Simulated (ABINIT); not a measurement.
Phonon calculation, with input and output: CsPbBr$_{3}$ (part 1 of 4)

- system: CsPbBr$_{3}$ (Pm-3m, 5 atoms in the cell)
- method: Kohn-Sham DFT of a periodic cell, PBEsol, JTH PAW PBE v2.0, no spin polarisation (ABINIT 10.8.3)

The structure derives from an entry of the Crystallography Open Database.

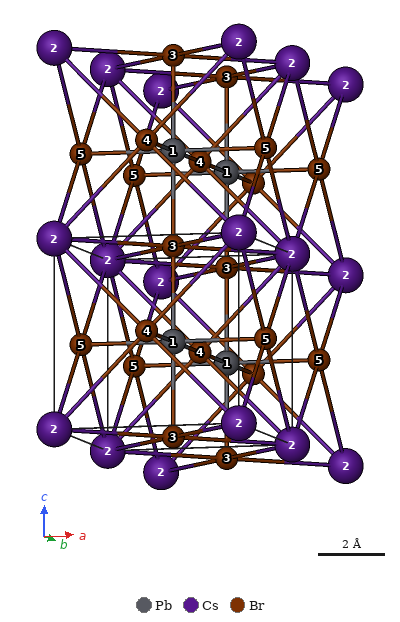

Figure 1. The input geometry (ball-and-stick view of the cell of the calculation, repeated 1 × 2 × 2, seen at an oblique angle; atoms are numbered from 1 in the order of the input). An atom can appear more than once, as a periodic image.

Input file
```
ndtset 3

pp_dirpath "./"
pseudos "Pb.GGA_PBE-JTH.xml, Cs.GGA_PBE-JTH.xml, Br.GGA_PBE-JTH.xml"

acell 11.126411245 11.126411245 11.126411245
rprim
     1.0000000000     0.0000000000     0.0000000000
     0.0000000000     1.0000000000     0.0000000000
     0.0000000000     0.0000000000     1.0000000000
ntypat 3
znucl 82 55 35
natom 5
typat 1 2 3 3 3
chkprim 0
chksymtnons 0
tolsym 1.0e-6
xred
            1/2            1/2            1/2
            0.0            0.0            0.0
            1/2            1/2            0.0
            1/2            0.0            1/2
            0.0            1/2            1/2

ecut 22.0
pawecutdg 44.0
pawxcdev 0
ecutsm 0.5

ngkpt 4 4 4
nshiftk 1
shiftk 0.5 0.5 0.5

ixc -116133

nband 22
occopt 1

nstep 80
diemac 6.0

prteig 0
prtebands 0
prtwf 0
prtden 0
prtpot 0

kptopt1 1
tolvrs1 1.0e-11
prtwf1 1
tolwfr1 1.0e-15

iscf2 -3
rfelfd2 2
rfdir2 1 1 1
getwfk2 1
kptopt2 2
nqpt2 1
qpt2 0.0 0.0 0.0
tolwfr2 1.0e-18
prtwf2 1

rfelfd3 3
rfphon3 1
rfatpol3 1 5
rfdir3 1 1 1
getwfk3 1
getddk3 2
kptopt3 2
nqpt3 1
qpt3 0.0 0.0 0.0
tolvrs3 1.0e-8
```

File mrgddb.in
```
merged_DDB
CsPbBr3
2
runo_DS1_DDB
runo_DS3_DDB
```

File anaddb.abi
```
ddb_filepath "merged_DDB"
output_file "anaddb.abo"
outdata_prefix "ana"
asr 1
chneut 1
dipdip 1
dieflag 1
enunit 0
nfreq 1
frmin 0.0
frmax 0.0
eivec 0
nph1l 1
qph1l 0.0 0.0 0.0 1.0
nph2l 3
qph2l
  1.0 0.0 0.0 0.0
  0.0 1.0 0.0 0.0
  0.0 0.0 1.0 0.0
```

Run on 4 threads of Arm Neoverse V1, 24 GiB of memory available, shared host.

Launch command:
```bash
mpirun --bind-to none -np 4 abinit run.abi > log 2>&1
mrgddb < mrgddb.in > mrgddb.log 2>&1
anaddb anaddb.abi > anaddb.log 2>&1
```

The program's output
```
.Version 10.8.3 of ABINIT
 DATASET    1 : space group Pm -3 m (#221); Bravais cP (primitive cubic)
================================================================================
 Values of the parameters that define the memory need for DATASET  1.
     intxc =       0    ionmov =       0      iscf =      17    lmnmax =      18
     lnmax =       6     mgfft =      48  mpssoang =       3    mqgrid =    3323
     natom =       5  nloc_mem =       2    nspden =       1   nspinor =       1
    nsppol =       1      nsym =      48    n1xccc =       1    ntypat =       3
    occopt =       1   xclevel =       2
       mpw =        6805          nfft =      110592          nkpt =           4
Pmy_natom=         2
 PAW method is used; the additional fine FFT grid is defined by:
   mgfftf=        72    nfftf =    373248
================================================================================
================================================================================

 DATASET    2 : space group Pm -3 m (#221); Bravais cP (primitive cubic)
================================================================================
 Values of the parameters that define the memory need for DATASET  2 (RF).
     intxc =       0      iscf =      -3    lmnmax =      18     lnmax =       6
     mgfft =      48  mpssoang =       3    mqgrid =    3001     natom =       5
  nloc_mem =       2    nspden =       1   nspinor =       1    nsppol =       1
      nsym =      48    n1xccc =       1    ntypat =       3    occopt =       1
   xclevel =       2
      nfft =      110592          nkpt =          32
Pmy_natom=         2
================================================================================
================================================================================

 DATASET    3 : space group Pm -3 m (#221); Bravais cP (primitive cubic)
================================================================================
 Values of the parameters that define the memory need for DATASET  3 (RF).
     intxc =       0      iscf =       7    lmnmax =      18     lnmax =       6
     mgfft =      48  mpssoang =       3    mqgrid =    3001     natom =       5
  nloc_mem =       2    nspden =       1   nspinor =       1    nsppol =       1
      nsym =      48    n1xccc =       1    ntypat =       3    occopt =       1
   xclevel =       2
      nfft =      110592          nkpt =          32
Pmy_natom=         2
================================================================================
================================================================================

--------------------------------------------------------------------------------
------------- Echo of variables that govern the present computation ------------
--------------------------------------------------------------------------------
 -outvars: echo values of preprocessed input variables --------
            acell      1.1126411245E+01  1.1126411245E+01  1.1126411245E+01 Bohr
              amu      2.07200000E+02  1.32905430E+02  7.99040000E+01
          chkprim           0
      chksymtnons           0
           diemac      6.00000000E+00
             ecut      2.20000000E+01 Hartree
           ecutsm      5.00000000E-01 Hartree
           getddk1          0
           getddk2          0
           getddk3          2
           getwfk1          0
           getwfk2          1
           getwfk3          1
             iscf1         17
             iscf2         -3
             iscf3          7
              ixc     -116133
           jdtset        1    2    3
           kptopt1          1
           kptopt2          2
           kptopt3          2
         kptrlatt        4    0    0      0    4    0      0    0    4
          kptrlen      4.45056450E+01
            natom           5
            nband1         22
            nband2         22
            nband3         22
           ndtset           3
            ngfft          48      48      48
          ngfftdg          72      72      72
             nkpt1          4
             nkpt2         32
             nkpt3         32
             nqpt1          0
             nqpt2          1
             nqpt3          1
            nstep          80
             nsym          48
           ntypat           3
        optdriver1          0
        optdriver2          1
        optdriver3          1
        pawecutdg      4.40000000E+01 Hartree
         pawxcdev           0
           prtden           0
        prtebands           0
           prteig           0
            prtwf1          1
            prtwf2          1
            prtwf3          0
           rfelfd1          0
           rfelfd2          2
           rfelfd3          3
           rfphon1          0
           rfphon2          0
           rfphon3          1
           shiftk      5.00000000E-01  5.00000000E-01  5.00000000E-01
          spgroup         221
           tolsym      1.00000000E-06
           tolvrs1     1.00000000E-11
           tolvrs2     0.00000000E+00
           tolvrs3     1.00000000E-08
           tolwfr1     1.00000000E-15
           tolwfr2     1.00000000E-18
           tolwfr3     0.00000000E+00
            typat      1  2  3  3  3
           useylm           1
           xangst      2.9439216330E+00  2.9439216330E+00  2.9439216330E+00
                       0.0000000000E+00  0.0000000000E+00  0.0000000000E+00
                       2.9439216330E+00  2.9439216330E+00  0.0000000000E+00
                       2.9439216330E+00  0.0000000000E+00  2.9439216330E+00
                       0.0000000000E+00  2.9439216330E+00  2.9439216330E+00
            xcart      5.5632056225E+00  5.5632056225E+00  5.5632056225E+00
                       0.0000000000E+00  0.0000000000E+00  0.0000000000E+00
                       5.5632056225E+00  5.5632056225E+00  0.0000000000E+00
                       5.5632056225E+00  0.0000000000E+00  5.5632056225E+00
                       0.0000000000E+00  5.5632056225E+00  5.5632056225E+00
             xred      5.0000000000E-01  5.0000000000E-01  5.0000000000E-01
                       0.0000000000E+00  0.0000000000E+00  0.0000000000E+00
                       5.0000000000E-01  5.0000000000E-01  0.0000000000E+00
                       5.0000000000E-01  0.0000000000E+00  5.0000000000E-01
                       0.0000000000E+00  5.0000000000E-01  5.0000000000E-01
            znucl       82.00000   55.00000   35.00000

================================================================================

 chkinp: Checking input parameters for consistency, jdtset=   1.

 chkinp: Checking input parameters for consistency, jdtset=   2.

 chkinp: Checking input parameters for consistency, jdtset=   3.

================================================================================
== DATASET  1 ==================================================================

--- !DatasetInfo
iteration_state: {dtset: 1, }
dimensions: {natom: 5, nkpt: 4, mband: 22, nsppol: 1, nspinor: 1, nspden: 1, mpw: 6805, }
cutoff_energies: {ecut:  22.0, pawecutdg:  44.0, }
electrons: {nelect:   4.40000000E+01, charge:   0.00000000E+00, occopt:   1.00000000E+00, tsmear:   1.00000000E-02, }
meta: {optdriver: 0, ionmov: 0, optcell: 0, iscf: 17, paral_kgb: 0, }
...

 Real(R)+Recip(G) space primitive vectors, cartesian coordinates (Bohr,Bohr^-1):
 R(1)= 11.1264112  0.0000000  0.0000000  G(1)=  0.0898762  0.0000000  0.0000000
 R(2)=  0.0000000 11.1264112  0.0000000  G(2)=  0.0000000  0.0898762  0.0000000
 R(3)=  0.0000000  0.0000000 11.1264112  G(3)=  0.0000000  0.0000000  0.0898762
 Unit cell volume ucvol=  1.3774166E+03 bohr^3
 Angles (23,13,12)=  9.00000000E+01  9.00000000E+01  9.00000000E+01 degrees

 Coarse grid specifications (used for wave-functions):

 getcut: wavevector=  0.0000  0.0000  0.0000  ngfft=  48  48  48
         ecut(hartree)=     22.000   => boxcut(ratio)=   2.04319

 Fine grid specifications (used for densities):

 getcut: wavevector=  0.0000  0.0000  0.0000  ngfft=  72  72  72
         ecut(hartree)=     44.000   => boxcut(ratio)=   2.16713

--- Pseudopotential description ------------------------------------------------
- pspini: atom type   1  psp file is ./Pb.GGA_PBE-JTH.xml
 Pseudopotential format is: paw10
 basis_size (lnmax)=  6 (lmn_size= 18), orbitals=   0   0   1   1   2   2
 Spheres core radius: rc_sph= 2.40264019
 Shapefunction is BESSEL type: shapef(r,l)=aa(1,l)*jl(q(1,l)*r)+aa(2,l)*jl(q(2,l)*r)
 Radius for shape functions =  2.00872932
 Compensation charge density is not taken into account in XC energy/potential

- pspini: atom type   2  psp file is ./Cs.GGA_PBE-JTH.xml
 Pseudopotential format is: paw10
 basis_size (lnmax)=  6 (lmn_size= 18), orbitals=   0   0   1   1   2   2
 Spheres core radius: rc_sph= 2.20660278
 Shapefunction is SIN type: shapef(r)=[sin(pi*r/rshp)/(pi*r/rshp)]**2
 Radius for shape functions =  2.00394208
 Compensation charge density is not taken into account in XC energy/potential

- pspini: atom type   3  psp file is ./Br.GGA_PBE-JTH.xml
 Pseudopotential format is: paw10
 basis_size (lnmax)=  4 (lmn_size=  8), orbitals=   0   0   1   1
 Spheres core radius: rc_sph= 2.20918964
 Shapefunction is BESSEL type: shapef(r,l)=aa(1,l)*jl(q(1,l)*r)+aa(2,l)*jl(q(2,l)*r)
 Radius for shape functions =  2.00422552
 Compensation charge density is not taken into account in XC energy/potential

   7.31313485E+03                                ecore*ucvol(ha*bohr**3)
--------------------------------------------------------------------------------

================================================================================

--- !BeginCycle
iteration_state: {dtset: 1, }
solver: {iscf: 17, nstep: 80, nline: 4, wfoptalg: 10, }
tolerances: {tolwfr: 1.00E-15, tolvrs: 1.00E-11, }
...

     iter   Etot(hartree)      deltaE(h)  residm     nres2
 ETOT  1  -118.66766220718    -1.187E+02 1.496E+00 2.125E+01
 ETOT  2  -122.92635656179    -4.259E+00 6.839E-01 3.065E+01
 ETOT  3  -122.79402424342     1.323E-01 1.012E-02 1.110E+01
 ETOT  4  -122.76409846410     2.993E-02 5.275E-03 5.991E+00
 ETOT  5  -122.75052134364     1.358E-02 2.333E-03 3.994E+00
 ETOT  6  -122.72753466501     2.299E-02 1.433E-02 1.047E+00
 ETOT  7  -122.72531401828     2.221E-03 8.964E-04 3.553E-01
 ETOT  8  -122.72358083531     1.733E-03 5.260E-04 5.820E-02
 ETOT  9  -122.72339112352     1.897E-04 1.170E-04 4.496E-03
 ETOT 10  -122.72340341175    -1.229E-05 1.305E-05 1.996E-03
 ETOT 11  -122.72340367225    -2.605E-07 5.209E-07 6.919E-04
 ETOT 12  -122.72340237780     1.294E-06 4.839E-07 9.896E-05
 ETOT 13  -122.72340235977     1.803E-08 1.351E-07 1.281E-05
 ETOT 14  -122.72340237917    -1.941E-08 2.270E-08 2.216E-06
 ETOT 15  -122.72340238159    -2.414E-09 3.103E-09 5.932E-07
 ETOT 16  -122.72340238158     9.976E-12 1.405E-09 1.746E-08
 ETOT 17  -122.72340238208    -5.001E-10 2.362E-10 2.489E-09
 ETOT 18  -122.72340238211    -3.617E-11 2.663E-11 5.092E-10
 ETOT 19  -122.72340238213    -1.317E-11 3.746E-12 6.919E-11
 ETOT 20  -122.72340238213     2.458E-12 1.849E-13 1.440E-11
 ETOT 21  -122.72340238211     1.155E-11 1.918E-14 1.954E-12
 ETOT 22  -122.72340238212    -9.379E-12 1.423E-15 5.188E-13
 ETOT 23  -122.72340238213    -5.187E-12 3.575E-15 5.403E-14
 ETOT 24  -122.72340238213    -8.811E-13 9.956E-16 8.759E-15

 At SCF step   24  max residual=  9.96E-16 < tolwfr=  1.00E-15 AND nres2   =  8.76E-15 < tolvrs=  1.00E-11 =>converged.

 Cartesian components of stress tensor (hartree/bohr^3)
  sigma(1 1)=  7.66087158E-06  sigma(3 2)=  0.00000000E+00
  sigma(2 2)=  7.66087158E-06  sigma(3 1)=  0.00000000E+00
  sigma(3 3)=  7.66087158E-06  sigma(2 1)=  0.00000000E+00

--- !ResultsGS
iteration_state: {dtset: 1, }
comment   : Summary of ground state results
lattice_vectors:
- [ 11.1264112,   0.0000000,   0.0000000, ]
- [  0.0000000,  11.1264112,   0.0000000, ]
- [  0.0000000,   0.0000000,  11.1264112, ]
lattice_lengths: [  11.12641,   11.12641,   11.12641, ]
lattice_angles: [ 90.000,  90.000,  90.000, ] # degrees, (23, 13, 12)
lattice_volume:   1.3774166E+03
convergence: {deltae: -8.811E-13, res2:  8.759E-15, residm:  9.956E-16, diffor: null, }
etotal    :  -1.22723402E+02
entropy   :   0.00000000E+00
fermie    :  -2.44748841E-02
cartesian_stress_tensor: # hartree/bohr^3
- [  7.66087158E-06,   0.00000000E+00,   0.00000000E+00, ]
- [  0.00000000E+00,   7.66087158E-06,   0.00000000E+00, ]
- [  0.00000000E+00,   0.00000000E+00,   7.66087158E-06, ]
pressure_GPa:  -2.2539E-01
xred      :
- [  5.0000E-01,   5.0000E-01,   5.0000E-01, Pb]
- [  0.0000E+00,   0.0000E+00,   0.0000E+00, Cs]
- [  5.0000E-01,   5.0000E-01,   0.0000E+00, Br]
- [  5.0000E-01,   0.0000E+00,   5.0000E-01, Br]
- [  0.0000E+00,   5.0000E-01,   5.0000E-01, Br]
cartesian_forces: # hartree/bohr
- [ -0.00000000E+00,  -0.00000000E+00,  -0.00000000E+00, ]
- [ -0.00000000E+00,  -0.00000000E+00,  -0.00000000E+00, ]
- [ -0.00000000E+00,  -0.00000000E+00,  -0.00000000E+00, ]
- [ -0.00000000E+00,  -0.00000000E+00,  -0.00000000E+00, ]
- [ -0.00000000E+00,  -0.00000000E+00,  -0.00000000E+00, ]
force_length_stats: {min:   0.00000000E+00, max:   0.00000000E+00, mean:   0.00000000E+00, }
...

 Integrated electronic density in atomic spheres:
 ------------------------------------------------
 Atom  Sphere_radius  Integrated_density
    1        2.40264         11.30806979
    2        2.20660          5.34325654
    3        2.20919          4.91867364
    4        2.20919          4.91867364
    5        2.20919          4.91867364

================================================================================

 ----iterations are completed or convergence reached----

 Mean square residual over all n,k,spin=   51.662E-17; max=  99.564E-17
 reduced coordinates (array xred) for    5 atoms
       0.500000000000      0.500000000000      0.500000000000
       0.000000000000      0.000000000000      0.000000000000
       0.500000000000      0.500000000000      0.000000000000
       0.500000000000      0.000000000000      0.500000000000
       0.000000000000      0.500000000000      0.500000000000
 rms dE/dt=  0.0000E+00; max dE/dt=  0.0000E+00; dE/dt below (all hartree)
    1       0.000000000000      0.000000000000      0.000000000000
    2       0.000000000000      0.000000000000      0.000000000000
    3       0.000000000000      0.000000000000      0.000000000000
    4       0.000000000000      0.000000000000      0.000000000000
    5       0.000000000000      0.000000000000      0.000000000000

 cartesian coordinates (angstrom) at end:
    1      2.94392163299725     2.94392163299725     2.94392163299725
    2      0.00000000000000     0.00000000000000     0.00000000000000
    3      2.94392163299725     2.94392163299725     0.00000000000000
    4      2.94392163299725     0.00000000000000     2.94392163299725
    5      0.00000000000000     2.94392163299725     2.94392163299725

 cartesian forces (hartree/bohr) at end:
    1     -0.00000000000000    -0.00000000000000    -0.00000000000000
    2     -0.00000000000000    -0.00000000000000    -0.00000000000000
    3     -0.00000000000000    -0.00000000000000    -0.00000000000000
    4     -0.00000000000000    -0.00000000000000    -0.00000000000000
    5     -0.00000000000000    -0.00000000000000    -0.00000000000000
 frms,max,avg= 0.0000000E+00 0.0000000E+00   0.000E+00  0.000E+00  0.000E+00 h/b

 cartesian forces (eV/Angstrom) at end:
    1     -0.00000000000000    -0.00000000000000    -0.00000000000000
    2     -0.00000000000000    -0.00000000000000    -0.00000000000000
    3     -0.00000000000000    -0.00000000000000    -0.00000000000000
    4     -0.00000000000000    -0.00000000000000    -0.00000000000000
    5     -0.00000000000000    -0.00000000000000    -0.00000000000000
 frms,max,avg= 0.0000000E+00 0.0000000E+00   0.000E+00  0.000E+00  0.000E+00 e/A
 length scales= 11.126411245000 11.126411245000 11.126411245000 bohr
              =  5.887843265994  5.887843265994  5.887843265994 angstroms
 Fermi (or HOMO) energy (hartree) =  -0.02447   Average Vxc (hartree)=  -0.28732
 Eigenvalues (hartree) for nkpt=   4  k points:
 kpt#   1, nband= 22, wtk=  0.12500, kpt=  0.1250  0.1250  0.1250 (reduced coord)
  -0.77877   -0.60727   -0.60727   -0.60190   -0.60190   -0.60190   -0.53257   -0.50989
  -0.50989   -0.29237   -0.29237   -0.29195   -0.26487   -0.14178   -0.14178   -0.13156
  -0.07385   -0.07385   -0.06923   -0.06681   -0.06448   -0.06448
 prteigrs : prtvol=0 or 1, do not print more k-points.
```

Run time: the PBEsol phonon run behind this took 7.9 min of wall time on 4 MPI ranks of Arm Neoverse V1. The machine was shared with other jobs, which can slow a run.
